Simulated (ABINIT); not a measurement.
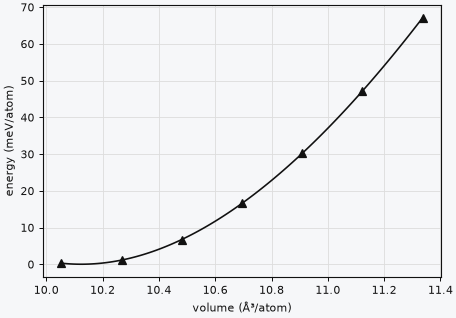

The figure shows the energy against volume for FeO, space group I4/mmm (No. 139).

Structure:
```
Fe O
1.0
    -1.60210    1.60210    2.08339
     1.60210   -1.60210    2.08339
     1.60210    1.60210   -2.08339
Fe O
1 1
Direct
  0.00000 0.00000 0.00000
  0.50000 0.50000 0.00000
```

Calculation (ABINIT 10.8.3): plane-wave DFT, collinear spins; energies at scaled volumes of the given cell, shape and fractions fixed, counted from the fit's minimum, third-order Birch-Murnaghan fit. Level: PBE, collinear spin.

- k mesh: 12×12×12
- occupations: Fermi–Dirac
- smearing width: 0.05 eV
- potentials: JTH PAW PBE v2.0
- wave cutoff: 707.5 eV
- program settings: ecut fine grid 1306.15 eV

From this curve and the settings, what does the calculation give for the pressure and cell moment at the same points?

The pressure falls from 0.75 GPa at volume 10.05 Å³/atom to −16.36 GPa at 11.34 Å³/atom, and changes sign near 10.10 Å³/atom. The cell moment stays at about 4.00 μB.

| volume (Å³/atom) | pressure (GPa) | cell moment (μB) |
| --- | --- | --- |
| 10.05 | 0.75 | 4.00 |
| 10.27 | −2.97 | 4.00 |
| 10.48 | −6.32 | 4.00 |
| 10.70 | −9.31 | 4.00 |
| 10.91 | −11.97 | 4.00 |
| 11.12 | −14.32 | 4.00 |
| 11.34 | −16.36 | 4.01 |

Limits of the calculation: pressures at fixed basis lie under the slope of the energies; shape and atomic fractions are frozen while scaling, which makes layered, chain and framework solids too stiff.

Time and hardware: the PBE equation of state behind this (2 atoms in its input) needed 10 min of wall time on 4 MPI ranks of Intel Xeon Platinum 8259CL (Skylake/Cascade Lake). Command: `mpirun --bind-to none -np 4 abinit run.abi > log 2>&1`. The host was shared with other jobs, which can slow a run.
